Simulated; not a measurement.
**Na_Zn (−1) in a 72-atom cell of ZnO (P6_3mc)**

Aim: the structure, spin and electronic states of Na_Zn in ZnO (P6_3mc) with charge −1. The model is a cell of 72 host atoms with 1 Zn taken out and 1 Na put in.

Main program and level: unnamed code; plane-wave PAW DFT, PBE; relaxation and single points of a defect supercell at fixed charge in a uniform background.

### Step 1. The structure

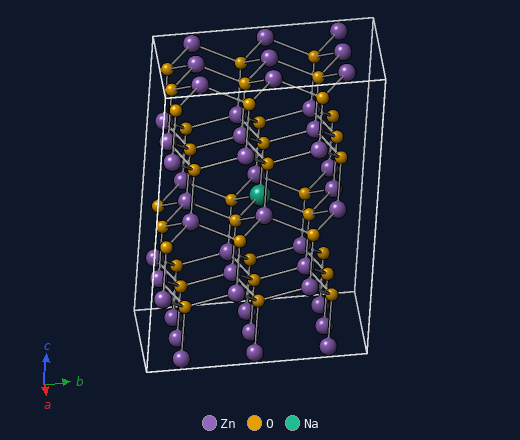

Start, viewed slightly off an axis; zinc purple, oxygen orange, sodium teal. Some periodic images of atoms are drawn too.

The cell holds 72 atoms: 35 Zn, 36 O and 1 Na. Its edges and angles: a = 9.840 Å, b = 9.840 Å, c = 10.588 Å, α = 90.0°, β = 90.0°, γ = 120.0°. It derives from ZnO (space group P6_3mc). Nearest the centre at fractional (0.444, 0.556, 0.001): Na34 at 0.00 Å, O16 at 2.00 Å, O48 at 2.00 Å, O40 at 2.00 Å, O35 at 2.01 Å, Zn13 at 3.25 Å, Zn45 at 3.25 Å, Zn9 at 3.25 Å. The cell carries charge −1.

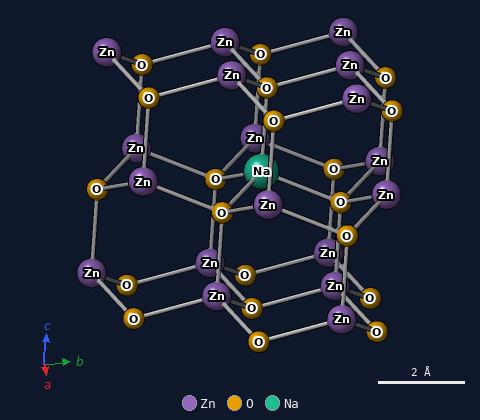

The atoms within 5 Å of the centre.

Structure file:

```xyz
72
Lattice="9.8399 0.0000 0.0000 -4.9199 8.5216 0.0000 0.0000 0.0000 10.5879" Properties=species:S:1:pos:R:3 pbc="T T T"
Zn    1.6400    0.9468    2.6547
Zn    0.0000    1.8937    0.0077
O     0.0000    1.8937    2.0146
O     1.6400    0.9468    4.6616
Zn    1.6400    0.9468    7.9487
Zn    0.0000    1.8937    5.3017
O     0.0000    1.8937    7.3085
O     1.6400    0.9468    9.9555
Zn    0.0000    3.7874    2.6547
Zn   -1.6400    4.7342    0.0077
O    -1.6400    4.7342    2.0146
O     0.0000    3.7874    4.6616
Zn    0.0000    3.7874    7.9487
Zn   -1.6400    4.7342    5.3017
O    -1.6400    4.7342    7.3085
O     0.0000    3.7874    9.9555
Zn   -1.6400    6.6279    2.6547
Zn   -3.2800    7.5747    0.0077
O    -3.2800    7.5747    2.0146
O    -1.6400    6.6279    4.6616
Zn   -1.6400    6.6279    7.9487
Zn   -3.2800    7.5747    5.3017
O    -3.2800    7.5747    7.3085
O    -1.6400    6.6279    9.9555
Zn    4.9199    0.9468    2.6547
Zn    3.2800    1.8937    0.0077
O     3.2800    1.8937    2.0146
O     4.9199    0.9468    4.6616
Zn    4.9199    0.9468    7.9487
Zn    3.2800    1.8937    5.3017
O     3.2800    1.8937    7.3085
O     4.9199    0.9468    9.9555
Zn    3.2800    3.7874    2.6547
Na    1.6400    4.7342    0.0077
O     1.6400    4.7342    2.0146
O     3.2800    3.7874    4.6616
Zn    3.2800    3.7874    7.9487
Zn    1.6400    4.7342    5.3017
O     1.6400    4.7342    7.3085
O     3.2800    3.7874    9.9555
Zn    1.6400    6.6279    2.6547
Zn    0.0000    7.5747    0.0077
O     0.0000    7.5747    2.0146
O     1.6400    6.6279    4.6616
Zn    1.6400    6.6279    7.9487
Zn    0.0000    7.5747    5.3017
O     0.0000    7.5747    7.3085
O     1.6400    6.6279    9.9555
Zn    8.1999    0.9468    2.6547
Zn    6.5599    1.8937    0.0077
O     6.5599    1.8937    2.0146
O     8.1999    0.9468    4.6616
Zn    8.1999    0.9468    7.9487
Zn    6.5599    1.8937    5.3017
O     6.5599    1.8937    7.3085
O     8.1999    0.9468    9.9555
Zn    6.5599    3.7874    2.6547
Zn    4.9199    4.7342    0.0077
O     4.9199    4.7342    2.0146
O     6.5599    3.7874    4.6616
Zn    6.5599    3.7874    7.9487
Zn    4.9199    4.7342    5.3017
O     4.9199    4.7342    7.3085
O     6.5599    3.7874    9.9555
Zn    4.9199    6.6279    2.6547
Zn    3.2800    7.5747    0.0077
O     3.2800    7.5747    2.0146
O     4.9199    6.6279    4.6616
Zn    4.9199    6.6279    7.9487
Zn    3.2800    7.5747    5.3017
O     3.2800    7.5747    7.3085
O     4.9199    6.6279    9.9555
```

Known beforehand: the electronic dielectric constant, (5.21, 5.21, 5.27), and the static one, (10.46, 10.46, 11.47), computed on the host (DFPT, PBE).

The cell's shortest repeat is 9.8 Å.

### Step 2. Relaxation, PBE

Each atom starts 0.03 Å or so off its site in a random direction: a symmetric start keeps its symmetry, and would miss off-centre moves and Jahn–Teller distortions. Forces are taken at the zone centre alone. The cell holds 1 electron more than the neutral one, with a uniform background that keeps it neutral on the whole.

File qm1.relax_smeared/input.yaml:

```yaml
crystal:
  lattice:
    - [3.27996292, 0.0, 0.0]
    - [-1.63998146, 2.84053121, 0.0]
    - [0.0, 0.0, 5.29396839]
  atoms:
    - { symbol: Zn, position: [0.66666667, 0.33333333, 0.50145862] }
    - { symbol: Zn, position: [0.33333333, 0.66666667, 0.00145862] }
    - { symbol: O, position: [0.33333333, 0.66666667, 0.38054138] }
    - { symbol: O, position: [0.66666667, 0.33333333, 0.88054138] }
  supercell: [3, 3, 2]
  defects: [{ substitution: { at: 33, symbol: Na } }]
total_charge: -1
basis:
  ecutwfc: 420
  xc_grid: 2
hamiltonian:
  xc: pbe
  pseudopotentials: { kind: paw, paw: { folder: soft_1 } }
kpoints:
  mp_grid: { grid: [1, 1, 1] }
scf:
  occupations: { method: fermi_dirac, width: 0.01 }
  max_iter: 100
output:
  forces: true
  charged_corrections:
    epsilon: [5.21, 5.21, 5.27]
    static_epsilon: [10.46, 10.46, 11.47]
relax:
  f_tol: 0.008
  max_steps: 80
  random_displacement: { amplitude: 0.03, seed: 5 }
checkpoint:
  write: "../qm1.relax_smeared.run"
  compress: false
  write_wavefunctions: true
  write_every: 100000
```

Run with:

```sh
> dft run input.yaml --threads 4 --pin off --max-ram 7536MiB --backend cpu --events-out ev --progress --plain --runs-dir out
```

Numbers of over 12 decimals in the logs are rounded to 6 here.

What it wrote:

```text
[... repeated set-up lines and file paths are left out, and long positions are rounded to six places ...]
Engine: dft, aarch64-unknown-linux-gnu
Pseudopotentials: kind: paw
Pseudopotential: Zn, paw, valence charge 12, recommended cutoff 420 eV (normal), soft_1/Zn.paw
Pseudopotential: O, paw, valence charge 6, recommended cutoff 420 eV (normal), soft_1/O.paw
Pseudopotential: Na, paw, valence charge 9, recommended cutoff 420 eV (normal), soft_1/Na.paw
Functional definition: PBE
  parameter kappa = 0.804
  parameter beta = 0.066725
  exchange = pbe_x(kappa = kappa, mu = beta*pi^2/3)
  correlation = pbe_c(beta = beta)
Crystal: 72 atoms, lattice volume = 887.815 Å³
Basis set: ecut = 420 eV, 17399 PW (Γ), exchange–correlation on 144×144×144 points (8 copies of the dense FFT grid, shifted against one another)
Bands: 395, of which v1, the nominal top of the filled ones, is band 323 counted from 1 (322 counted from 0)
Symmetry: 1 space group operations
k-points: 1
Non-local potential: Zn, projectors of the file, l = 0: 2, l = 1: 2, l = 2: 3, l = 3: 1
Non-local potential: O, projectors of the file, l = 0: 2, l = 1: 2, l = 2: 1
Non-local potential: Na, projectors of the file, l = 0: 3, l = 1: 2, l = 2: 1
PAW form: soft (Blöchl's): semilocal exchange-correlation on the pseudo side does not see the compensation charge
PAW one-centre angular grid: Zn, 590 points (default); XC on 64 Gauss nodes
PAW one-centre angular grid: O, 110 points (default); XC on 64 Gauss nodes
PAW one-centre angular grid: Na, 110 points (default); XC on 64 Gauss nodes
Initial density: superposition of atomic densities (chi_scale 0.1, normalization cell, long waves kept (reshape's long-wave potential 0.03 eV rms))
Initial wavefunctions: pseudopotential atomic-orbital guess
Functional: x = pbe(κ = 0.804, μ = 0.219515), c = pbe(β = 0.066725)
SCF iter   1: F=—  HF=-138098.545229 eV  |F-HF|=—  |Δ(HF+E_count)|=         —  Δρ=1.03e-1  dr2=5.28e1  ethr=3.10e-3  ⟨swp⟩=6.0  Hψ=1560  notcnv=0  defer=47
preconditioner: auto → Resta (q_TF=auto, 2.587 Å⁻¹)  ε∞=6.4  [insulator: Δε(μ)=1.117 eV  Ē_g=13.632 eV  σ=0.010 eV  W_gap=1.00  n_scr=242 (ndim 8)  ℏωp=31.6 eV  f_vac=0.001  D(μ)=0.00/eV (n_scr^D=0)  ε∞_Penn≈6.4]
SCF iter   2: F=—  HF=-138085.053969 eV  |F-HF|=—  |Δ(HF+E_count)|=    1.35e1  Δρ=2.42e-2  dr2=5.99e0  ethr=3.10e-3  ⟨swp⟩=2.0  Hψ=787  notcnv=0  defer=63
SCF iter   3: F=—  HF=-138083.195343 eV  |F-HF|=—  |Δ(HF+E_count)|=    1.86e0  Δρ=1.78e-2  dr2=3.40e0  ethr=9.27e-4  ⟨swp⟩=2.0  Hψ=786  notcnv=0  defer=63
SCF iter   4: F=—  HF=-138082.839589 eV  |F-HF|=—  |Δ(HF+E_count)|=   3.56e-1  Δρ=7.62e-3  dr2=5.05e-1  ethr=5.26e-4  ⟨swp⟩=3.0  Hψ=669  notcnv=0  defer=63
SCF iter   5: F=—  HF=-138082.887057 eV  |F-HF|=—  |Δ(HF+E_count)|=   4.75e-2  Δρ=1.98e-3  dr2=5.41e-2  ethr=7.81e-5  ⟨swp⟩=2.0  Hψ=786  notcnv=0  defer=63
SCF iter   6: F=—  HF=-138082.884642 eV  |F-HF|=—  |Δ(HF+E_count)|=   2.42e-3  Δρ=9.34e-4  dr2=7.49e-3  ethr=8.38e-6  ⟨swp⟩=3.0  Hψ=667  notcnv=0  defer=63
SCF iter   7: F=—  HF=-138082.888198 eV  |F-HF|=—  |Δ(HF+E_count)|=   3.56e-3  Δρ=6.31e-4  dr2=2.06e-3  ethr=1.16e-6  ⟨swp⟩=2.0  Hψ=664  notcnv=0  defer=63
SCF iter   8: F=—  HF=-138082.887250 eV  |F-HF|=—  |Δ(HF+E_count)|=   9.48e-4  Δρ=2.32e-4  dr2=3.26e-4  ethr=3.19e-7  ⟨swp⟩=2.0  Hψ=655  notcnv=0  defer=63
SCF iter   9: F=—  HF=-138082.888420 eV  |F-HF|=—  |Δ(HF+E_count)|=   1.17e-3  Δρ=5.56e-5  dr2=3.13e-5  ethr=5.05e-8  ⟨swp⟩=2.0  Hψ=655  notcnv=0  defer=63
SCF iter  10: F=—  HF=-138082.888432 eV  |F-HF|=—  |Δ(HF+E_count)|=   1.18e-5  Δρ=1.96e-5  dr2=4.98e-6  ethr=4.84e-9  ⟨swp⟩=2.0  Hψ=655  notcnv=0  defer=63
SCF iter  11: F=-138082.888435 eV  HF=-138082.888434 eV  |F-HF|=2.76e-7  |Δ(HF+E_count)|=   2.10e-6  Δρ=8.28e-6  dr2=6.71e-7  ethr=2.48e-10  ⟨swp⟩=4.0  Hψ=1367  notcnv=0
SCF 1 converged in 11 iterations: F = -138082.888435 eV  dr2 = 6.71e-7
  greatest PAW one-centre occupation: 1.000 electrons in one spin orbital (limit 2), on the Na atom at site 33 (counted from 0), in its partial waves of l = 0
relax step   1: F+E_penalty+E_count = -138082.88843450 eV  Δ(F+E_penalty+E_count) = +0.000e0 eV  max|allowed force component| = 2.286e0 eV/Å  Δτ_max = 0.0000 Å  (11 SCF iters, dr2 threshold 1.60e-6 eV, accepted)
[... the SCF cycles and remarks between the steps are left out from here to the last step ...]
relax step   2: F+E_penalty+E_count = -138083.59306806 eV  Δ(F+E_penalty+E_count) = -7.046e-1 eV  max|allowed force component| = 1.325e0 eV/Å  Δτ_max = 0.0724 Å  (6 SCF iters, dr2 threshold 1.00e-4 eV, accepted)
relax step   3: F+E_penalty+E_count = -138084.05383439 eV  Δ(F+E_penalty+E_count) = -4.608e-1 eV  max|allowed force component| = 1.013e-1 eV/Å  Δτ_max = 0.1774 Å  (6 SCF iters, dr2 threshold 1.00e-4 eV, accepted)
relax step   4: F+E_penalty+E_count = -138084.05680123 eV  Δ(F+E_penalty+E_count) = -2.967e-3 eV  max|allowed force component| = 1.213e-2 eV/Å  Δτ_max = 0.0212 Å  (7 SCF iters, dr2 threshold 6.41e-7 eV, accepted)
SCF iter   1: F=—  HF=-138084.055992 eV  |F-HF|=—  |Δ(HF+E_count)|=         —  Δρ=1.37e-4  dr2=8.85e-5  ethr=1.05e-7  ⟨swp⟩=5.0  Hψ=976  notcnv=0  defer=63
SCF iter   2: F=—  HF=-138084.056631 eV  |F-HF|=—  |Δ(HF+E_count)|=   6.39e-4  Δρ=7.37e-5  dr2=2.53e-5  ethr=1.37e-8  ⟨swp⟩=2.0  Hψ=776  notcnv=0  defer=63
SCF iter   3: F=—  HF=-138084.056872 eV  |F-HF|=—  |Δ(HF+E_count)|=   2.41e-4  Δρ=3.19e-5  dr2=7.70e-6  ethr=3.92e-9  ⟨swp⟩=2.0  Hψ=655  notcnv=0  defer=63
SCF iter   4: F=—  HF=-138084.056871 eV  |F-HF|=—  |Δ(HF+E_count)|=   1.62e-6  Δρ=5.08e-6  dr2=3.27e-7  ethr=1.19e-9  ⟨swp⟩=2.0  Hψ=654  notcnv=0  defer=63
SCF iter   5: F=—  HF=-138084.056871 eV  |F-HF|=—  |Δ(HF+E_count)|=   1.86e-9  Δρ=3.92e-6  dr2=1.06e-7  ethr=9.91e-12  ⟨swp⟩=4.0  Hψ=1367  notcnv=0
SCF iter   6: F=-138084.056871 eV  HF=-138084.056871 eV  |F-HF|=7.22e-9  |Δ(HF+E_count)|=   3.22e-8  Δρ=1.19e-6  dr2=1.61e-8  ethr=9.91e-12  ⟨swp⟩=4.0  Hψ=1362  notcnv=0
SCF 5 converged in 6 iterations: F = -138084.056871 eV  dr2 = 1.61e-8
relax step   5: F+E_penalty+E_count = -138084.05687062 eV  Δ(F+E_penalty+E_count) = -6.939e-5 eV  max|allowed force component| = 3.097e-3 eV/Å  Δτ_max = 0.0029 Å  (6 SCF iters, accepted)
NSCF: frozen V_eff on 1 k-points
the band table was solved once a step of the walk had ended and its energy, with any forces and stress, was formed, with the checks that follow a solve (1342 applications of the Hamiltonian). They found nothing against the state; [...]
SCF converged after 6 iterations
Free energy (F): -138084.056871 eV
Harris-Foulkes:  -138084.056871 eV  (|F-HF|=7.22e-9)
Internal energy: -138084.056871 eV  (E = F + TS)
E sigma→0 (E₀):  -138084.056871 eV
Fermi energy:    7.060917 eV
--- Per-component energies (eV) ---
  E_band       = 665.631409
  E_kinetic    = 11299.562460
  E_local      = -80627.087356  (includes V_loc(G=0)·N_el)
  E_nonlocal   = 31070.607876
  E_hartree    = 30262.394634
  E_xc         = -5330.939554
  E_vxc        = -5085.372800  (∫ρ·V_xc dr)
  E_paw        = -72672.912780  (= ΣΔE_a)
  E_vpaw       = -16516.881063  (= ΣTr[D̂ρ^β])
  E_aug_tail   = 0.018065  (compensation charges beyond the density's cutoff)
  E_ewald      = -52085.700216
  E_smearing   = -0.000000  (= −TS)
  E_closure    = -0.000000  (closes the sum)
  E_deformation_potential = -13.524336  (in the stress; not in F)
  Σ components = -138084.056871   (vs F -138084.056871, Δ=0.00e0)
--- Forces (eV/Å), atoms counted from 1 ---
  atom   1  Zn    -0.00003725     0.00015197    -0.00000181
  atom   2  Zn    -0.00028296     0.00032617    -0.00027411
  [... 6 atoms left out ...]
  atom   9  Zn    -0.00025260    -0.00021862    -0.00029691
  [... 3 atoms left out ...]
  atom  13  Zn     0.00019518     0.00009261    -0.00018150
  [... 2 atoms left out ...]
  atom  16  O      0.00001826     0.00001875     0.00217015
  [... 17 atoms left out ...]
  atom  34  Na     0.00017449    -0.00009880    -0.00309544
  atom  35  O     -0.00013285     0.00001703     0.00210779
  [... 1 atom left out ...]
  atom  37  Zn    -0.00010482     0.00004587    -0.00008378
  [... 2 atoms left out ...]
  atom  40  O     -0.00007427     0.00008156     0.00217018
  atom  41  Zn    -0.00005117     0.00026205    -0.00025927
  [... 3 atoms left out ...]
  atom  45  Zn    -0.00001508    -0.00017321    -0.00014108
  [... 2 atoms left out ...]
  atom  48  O      0.00005345     0.00011733     0.00199288
  [... 24 atoms left out ...]
  max |Σ_I F_I| component: 1.47e-4 eV/Å
--- Charged-cell corrections in eV (Makov–Payne, q = -1.000 e, ε = [10.460, 10.460, 11.470]) ---
  F (periodic)     = -138084.056871  (uncorrected; the corrections below are reported, never added to it)
  E_corr1          = +0.197995  (monopole, q²α_M/2ε̄L, of the cell on which ε is isotropic)
  F Makov-Payne    = -138083.858876  (F + E_corr1; no measured alignment; for a localised charge, not one spread in a band: unchecked)
  no potential alignment in this run, which stands beside a crystal: run the host's input off dft write-host-input, and read the two finished runs by dft place-levels (neither reads a slab, a wire or a sheet, whose cell leaves a vacuum)
--- Band table (eV) ---
  k-point 0: bands = ["-42.1778", "-14.1632", "-14.1631", "-14.1567", [... 387 left out ...] "15.5005", "15.5252", "15.7567", "15.7567"]
--- Relaxed structure (5 steps of the walk, 5 accepted, 0 SCFs on fresh bases) ---
  F+E_penalty+E_count = -138084.05687062 eV   max|allowed force component| = 3.097e-3 eV/Å
  atoms:
    - { symbol: Zn, position: [0.222445, 0.111529, 0.249487] }
    - { symbol: Zn, position: [0.110868, 0.223679, -0.000393] }
    [... 6 atoms left out ...]
    - { symbol: Zn, position: [0.222254, 0.444390, 0.252835] }
    [... 3 atoms left out ...]
    - { symbol: Zn, position: [0.221192, 0.443857, 0.749872] }
    [... 2 atoms left out ...]
    - { symbol: O, position: [0.202268, 0.434396, 0.932765] }
    [... 17 atoms left out ...]
    - { symbol: Na, position: [0.444405, 0.555464, 0.002012] }
    - { symbol: O, position: [0.444415, 0.555467, 0.212321] }
    [... 1 atom left out ...]
    - { symbol: Zn, position: [0.556018, 0.443858, 0.749872] }
    [... 2 atoms left out ...]
    - { symbol: O, position: [0.565481, 0.434397, 0.932767] }
    - { symbol: Zn, position: [0.555494, 0.777627, 0.252836] }
    [... 3 atoms left out ...]
    - { symbol: Zn, position: [0.556018, 0.778682, 0.749874] }
    [... 2 atoms left out ...]
    - { symbol: O, position: [0.565477, 0.797600, 0.932769] }
    [... 24 atoms left out ...]
```

Wall time 39 s (4 threads of Arm Neoverse V2, shared host); peak memory 1.4 GiB.

Step by step:

```csv
step,energy less that of the first step (eV),largest force component (eV/Å)
1,0.0000,2.2862
2,-0.7046,1.3247
3,-1.1654,0.1013
4,-1.1684,0.0121
5,-1.1684,0.0031
```

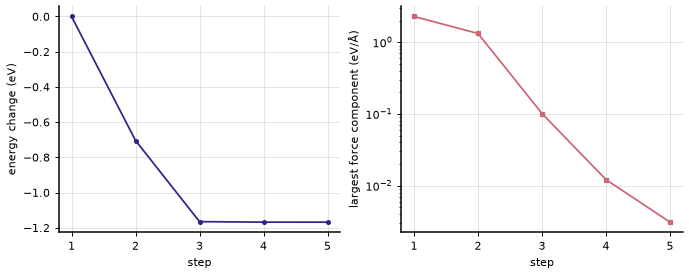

Energy and largest force along the relaxation.

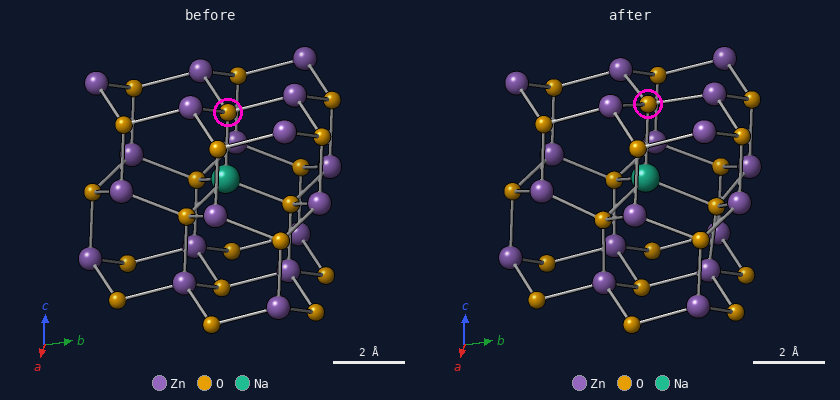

Before and after: the atoms that start within 5 Å of the centre. O35, which moves most, is ringed if it is among them.

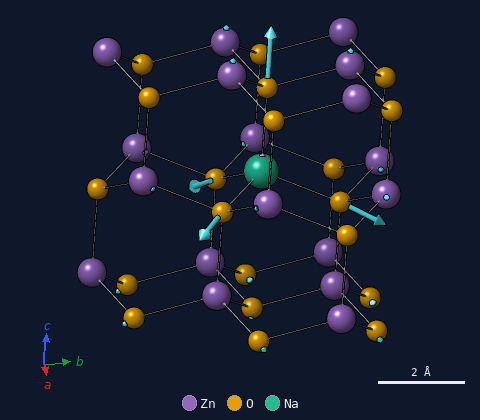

Displacements in the relaxation from the typed sites near the centre, exaggerated, the mean shift taken out; the longest in the cell stands for 0.24 Å.

The atoms that moved most (Å, from the sites as typed, ahead of the random displacement, the mean shift of all atoms taken out):

```csv
atom,dx,dy,dz,length
O35,0.000,0.000,0.237,0.237
O16,-0.147,-0.085,-0.076,0.186
O40,0.147,-0.085,-0.076,0.186
O48,0.000,0.170,-0.076,0.186
O36,0.020,-0.012,0.036,0.043
O12,-0.020,-0.012,0.036,0.043
O44,0.000,0.023,0.036,0.043
O15,-0.016,0.013,-0.016,0.027
```

The largest force component ends at 0.0031 eV/Å, within the tolerance of 0.008 eV/Å. The energy fell by 1.17 eV, counted from the randomly displaced start.

Neighbours of Na34 at the end:

```csv
atom,distance (Å)
O48,2.190
O16,2.190
O40,2.190
O35,2.227
Zn9,3.261
Zn41,3.261
Zn33,3.261
Zn2,3.273
Zn10,3.274
Zn42,3.274
Zn26,3.274
Zn66,3.274
Zn58,3.274
Zn13,3.278
Zn45,3.278
Zn37,3.278
```

(Part 1 of 2 ends here.)

[Logs are printed without paths, hosts, clocks, repeated set-up lines and the standing remarks that a program may print on its own settings, such as how far it seeks lower states.]

[Hosts, paths, dates, database ids (printed as entryN), source tags and the programs' standing remarks are cut or masked in the printed files.]

[A defect's name tells the site on which it was built; relaxed atoms can leave that site.]

[For some hosts the program warned that the k-mesh of the response run may be too coarse for force constants and the static dielectric constant; such warnings are not shown here.]
